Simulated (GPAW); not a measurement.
# X-ray absorption near the Ag L₃ edge of LiAg beside the emission into the same level

LiAg (space group Pm3̄m, No. 221), a = 3.168 Å. The absorbing Ag atom has eight Li at 2.74 Å and six Ag at 3.17 Å as nearest neighbours. GPAW gave the spectrum, with LDA and dipole transitions into the empty bands. The core level stays filled, so the final states are those of the ground state. Each line is drawn as a Gaussian of 2.4 eV full width that widens to 3.5 eV at 25 eV.

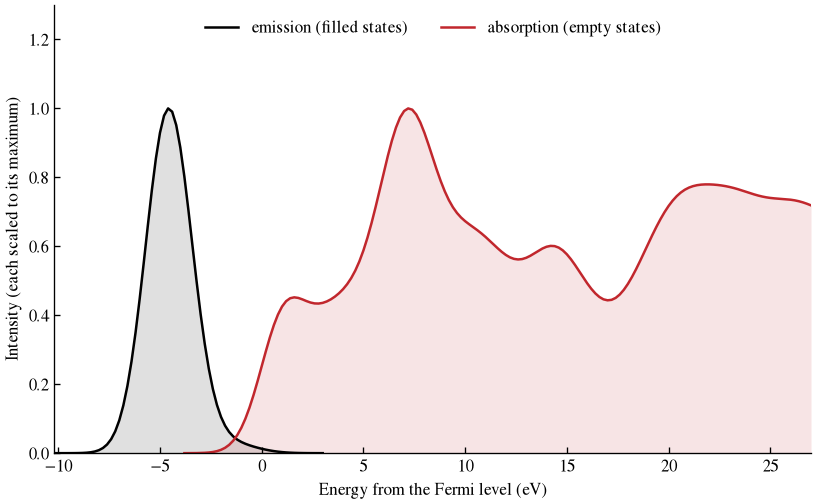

The emission is strongest 4.6 eV below the Fermi level, the absorption 7.2 eV above it. There is no gap on the mesh used, so the filled and empty parts meet. Both parts show the d and s character at the Ag atom: emission that of the filled bands, absorption that of the empty ones. Such bands belong to the neighbours as well. Only the L₃ part is shown: the L₂ edge isn't added. The missing core hole would change the absorption, in the first few eV most of all.

Values given without a source come from calculations.

What the underlying runs cost (GPAW, LDA, LiAg, 2 atoms, cutoff 500 eV), all on 4 MPI ranks of Arm Neoverse V2, shared host:

| run | k-mesh | spectrum's k-mesh | empty bands | wall time |
| --- | --- | --- | --- | --- |
| SCF | 8×8×8 | – | – | 5.5 s |
| core-level spectrum | 11×11×11 | 8×8×8 | 22 | 19 s |
